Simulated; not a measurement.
**Trans-[Ni(H2O)2(en)2]2+ (C4H20N4NiO2 (+2)): geometry, orbitals and charge**

What does trans-[Ni(H2O)2(en)2]2+ (C4H20N4NiO2 (+2)) look like as a triplet, and where do its frontier electrons sit?

Computed with an electronic-structure code, Gaussian basis. Level: UKS PBE0-D4/def2-TZVP.

The runs, in order: a search for the lowest solution at PBE-D4/def2-SVP; a single point at PBE0-D4/def2-TZVP.

**1. The geometry**

The geometry is that of the triplet, from an earlier relaxation (r2SCAN-D4/def2-SVP).

31 atoms, charge 2, spin multiplicity 3.

Atoms are counted from 1 here; the program's logs count them from 0.

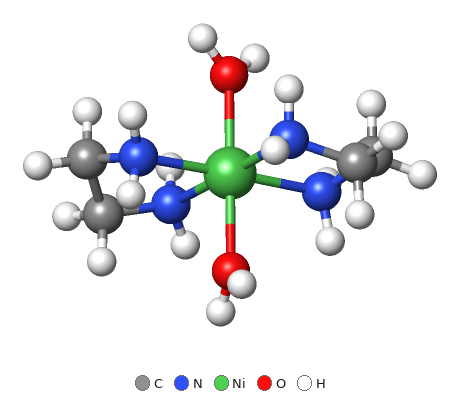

The geometry (carbon grey, nitrogen blue, nickel green, oxygen red, hydrogen white).

No spin-orbit coupling is included. The ion is computed in the gas phase, without counter-ions or solvent.

Bonds by kind at the end (by distance):

| bond | count | shortest (Å) | longest (Å) |
| --- | --- | --- | --- |
| C–N | 4 | 1.484 | 1.484 |
| N–Ni | 4 | 2.109 | 2.109 |
| Ni–O | 2 | 2.161 | 2.161 |
| C–C | 2 | 1.516 | 1.516 |
| H–N | 8 | 1.024 | 1.026 |
| C–H | 8 | 1.102 | 1.103 |

**2. Searching for the lowest solution, PBE-D4/def2-SVP**

start.molden holds the orbitals of an earlier run on this state, given as this run's starting guess.

The input, in.yaml:

```yaml
crystal:
  periodic: [false, false, false]
  atoms:
    - {symbol: C, position_ang: [2.473995, 1.516824, -0.405256]}
    - {symbol: C, position_ang: [1.528260, 2.486107, 0.275527]}
    - {symbol: C, position_ang: [-2.486980, -1.527167, -0.273584]}
    - {symbol: C, position_ang: [-1.516361, -2.475437, 0.401793]}
    - {symbol: N, position_ang: [2.104184, 0.134443, -0.010796]}
    - {symbol: N, position_ang: [0.133218, 2.104057, -0.058043]}
    - {symbol: N, position_ang: [-2.104044, -0.133362, 0.063992]}
    - {symbol: N, position_ang: [-0.134703, -2.104525, 0.005744]}
    - {symbol: Ni, position_ang: [-0.000050, -0.000164, 0.000258]}
    - {symbol: O, position_ang: [0.039690, 0.031870, 2.160232]}
    - {symbol: O, position_ang: [-0.037514, -0.033280, -2.159868]}
    - {symbol: H, position_ang: [-0.145552, 0.784748, 2.743946]}
    - {symbol: H, position_ang: [0.248931, -0.701062, 2.760394]}
    - {symbol: H, position_ang: [-0.791458, 0.155050, -2.740877]}
    - {symbol: H, position_ang: [0.693944, -0.240614, -2.762293]}
    - {symbol: H, position_ang: [2.421960, -0.028609, 0.950645]}
    - {symbol: H, position_ang: [2.633028, -0.537859, -0.574328]}
    - {symbol: H, position_ang: [3.520152, 1.756651, -0.154644]}
    - {symbol: H, position_ang: [2.377127, 1.598018, -1.500689]}
    - {symbol: H, position_ang: [1.647160, 2.427024, 1.370227]}
    - {symbol: H, position_ang: [1.758848, 3.522863, -0.019041]}
    - {symbol: H, position_ang: [-0.063887, 2.391255, -1.022647]}
    - {symbol: H, position_ang: [-0.519315, 2.650343, 0.511991]}
    - {symbol: H, position_ang: [-2.388249, 0.060169, 1.030201]}
    - {symbol: H, position_ang: [-2.652049, 0.521268, -0.501970]}
    - {symbol: H, position_ang: [-3.523142, -1.758661, 0.022359]}
    - {symbol: H, position_ang: [-2.430178, -1.642223, -1.368807]}
    - {symbol: H, position_ang: [-1.595264, -2.382427, 1.497732]}
    - {symbol: H, position_ang: [-1.756874, -3.520685, 0.148079]}
    - {symbol: H, position_ang: [0.026446, -2.419725, -0.956849]}
    - {symbol: H, position_ang: [0.538678, -2.634892, 0.566551]}
basis:
  gaussian: {orbitals: def2-SVP, initial_orbitals: start.molden}
total_charge: 2
magnetization: {spin_polarized: true, initial_magnetization: 2}
hamiltonian: {xc: pbe, dispersion: d4}
output: {orbitals: {seedname: orbitals}}
```

Started as:

```
$ dft run in.yaml --threads 2 --pin off --events-out ev --progress --plain --max-ram 20480MiB --backend cuda --devices 0, --max-vram 18GiB
```

What it wrote:

```text
Functional definition: PBE
  name "PBE"
  cite "Perdew, Burke & Ernzerhof, Phys. Rev. Lett. 77, 3865 (1996) doi:10.1103/PhysRevLett.77.3865"
  parent pbe
  parameter kappa = 0.804
  parameter beta = 0.06672455060314922
  exchange = pbe_x(kappa = kappa, mu = beta*pi^2/3)
  correlation = pbe_c(beta = beta)
3158 factors; their error is unknown
mean field evaluation 1: about -55520.7027 eV, gradient 6.5e0 eV
mean field evaluation 2: about -55520.9066 eV, gradient 2.5e-1 eV
mean field evaluation 4: about -55520.7599 eV, gradient 3.0e-3 eV
mean field evaluation 8: about -55454.5216 eV, gradient 1.3e2 eV
mean field evaluation 16: about -55520.9049 eV, gradient 8.5e-1 eV
mean field evaluation 32: about -55518.4624 eV, gradient 1.0e1 eV
mean field -55520.75993858 eV, -2040.3502944201 hartree, gradient 2.4e-5 eV, S^2 2.001710; 3 other end points of the search recorded, 0 dependent functions left out
reference -55520.76000030 eV, -2040.3502966883 hartree; 58, 56 occupied and 213, 215 virtual orbitals, 3158 factors
Total energy: -55521.58460689 eV, -2040.3806004214 hartree
```

Run time: 4.2 s. Hardware: 1 × H100 (card shared with other runs) with 2 threads of AMD EPYC 7R13, shared host; peak host memory 0.98 GiB.

Report: HOMO -11.83 eV, LUMO -10.67 eV (over both spins); ⟨S²⟩ 2.002 (pure: 2.00).

**3. Single point, PBE0-D4/def2-TZVP**

in.yaml: that of step 2 with these lines changed.

```diff
@@ -35,6 +35,7 @@
 basis:
-  gaussian: {orbitals: def2-SVP, initial_orbitals: start.molden}
+  gaussian: {orbitals: def2-TZVP, fitting: {mean_field: def2-universal-jkfit}, initial_orbitals: start.molden}
 total_charge: 2
 magnetization: {spin_polarized: true, initial_magnetization: 2}
-hamiltonian: {xc: pbe, dispersion: d4}
+hamiltonian: {xc: pbe0, dispersion: d4}
+scf: {omitted_lower_state_checks: [starts]}
 output: {orbitals: {seedname: orbitals}}
```

Launched as before.

What it wrote (excerpt; [...] marks lines left out):

```text
Functional definition: PBE0
  name "PBE0"
  cite "Adamo & Barone, J. Chem. Phys. 110, 6158 (1999) doi:10.1063/1.478522"
  cite "Perdew, Burke & Ernzerhof, Phys. Rev. Lett. 77, 3865 (1996) doi:10.1103/PhysRevLett.77.3865"
  parent pbe
[...]
1386 factors; integrals over basis functions are off by at most 8.8e-1 eV
[...]
mean field -55544.41992857 eV, -2041.2197830148 hartree, gradient 2.5e-5 eV, S^2 2.003774; 0 other end points of the search recorded, 0 dependent functions left out
reference -55544.41997148 eV, -2041.2197845920 hartree; 58, 56 occupied and 417, 419 virtual orbitals, 1386 factors
Total energy: -55545.12978887 eV, -2041.2458698998 hartree
Checks for a lower state left out: starts
```

It took 3.4 s on 1 × H100 (card shared with other runs) with 2 threads of AMD EPYC 7R13, shared host; peak host memory 1.1 GiB.

From the report: HOMO -14.19 eV, LUMO -8.60 eV (over both spins); ⟨S²⟩ 2.004 (pure: 2.00).

Mulliken charges, from this run's orbitals:

C1 -0.21; C2 -0.21; C3 -0.21; C4 -0.21; N5 -0.40; N6 -0.40; N7 -0.40; N8 -0.40; Ni9 0.49; O10 -0.64; O11 -0.64; H12 0.39; H13 0.39; H14 0.39; H15 0.39; H16 0.28; H17 0.28; H18 0.20; H19 0.16; H20 0.16; H21 0.20; H22 0.28; H23 0.28; H24 0.28; H25 0.28; H26 0.20; H27 0.16; H28 0.16; H29 0.20; H30 0.28; H31 0.28

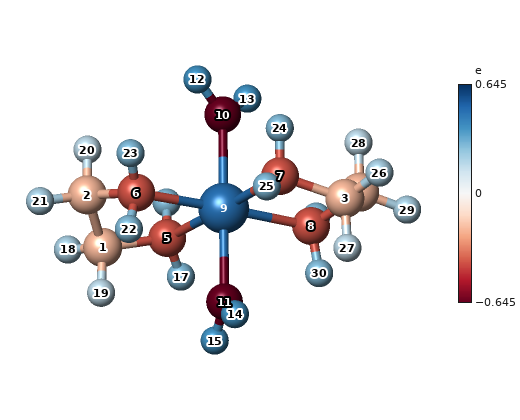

Mulliken charges, from this run's orbitals, as colours on the atoms.

Mulliken spin populations:

C1 0.00; C2 0.00; C3 0.00; C4 0.00; N5 0.07; N6 0.07; N7 0.07; N8 0.07; Ni9 1.68; O10 0.02; O11 0.02; H12 0.00; H13 0.00; H14 0.00; H15 0.00; H16 0.00; H17 0.00; H18 0.00; H19 0.00; H20 0.00; H21 0.00; H22 0.00; H23 0.00; H24 0.00; H25 0.00; H26 0.00; H27 0.00; H28 0.00; H29 0.00; H30 0.00; H31 0.00

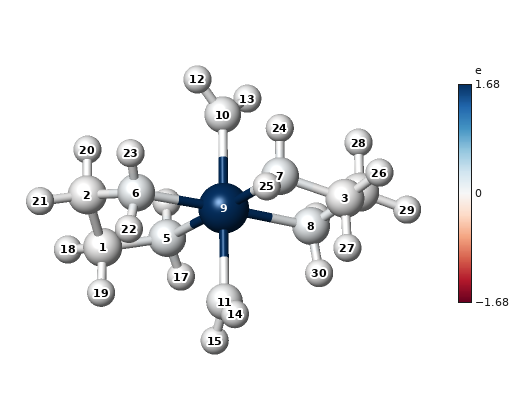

Mulliken spin populations, as colours on the atoms.

Largest Mayer bond orders: C1–C2 1.01; C3–C4 1.01; C1–H19 0.96; C2–H20 0.96; C3–H27 0.96; C4–H28 0.96; C1–H18 0.95; C2–H21 0.95; C3–H26 0.95; C4–H29 0.95.

**4. Results**

| quantity | value |
| --- | --- |
| point group | D2 |
| near neighbours of the metal | N 2.11, N 2.11, N 2.11, N 2.11, O 2.16, O 2.16 Å |
| HOMO, LUMO at PBE0-D4/def2-TZVP (over both spins) | -14.19, -8.60 eV |
| ⟨S²⟩ | 2.004 |
| charge on the metal (Mulliken, PBE0-D4/def2-TZVP) | +0.49 e |
| spin on the metal (Mulliken) | 1.68 |

What this shows: The metal has 6 near neighbours by the distance rule, from 2.11 to 2.16 Å. Of 2 unpaired electrons, 1.68 sit on the metal by Mulliken's count: the rest is spread on the ligands. No usable vibrations, so a minimum isn't proven. Whether this spin is the lowest isn't tested here.
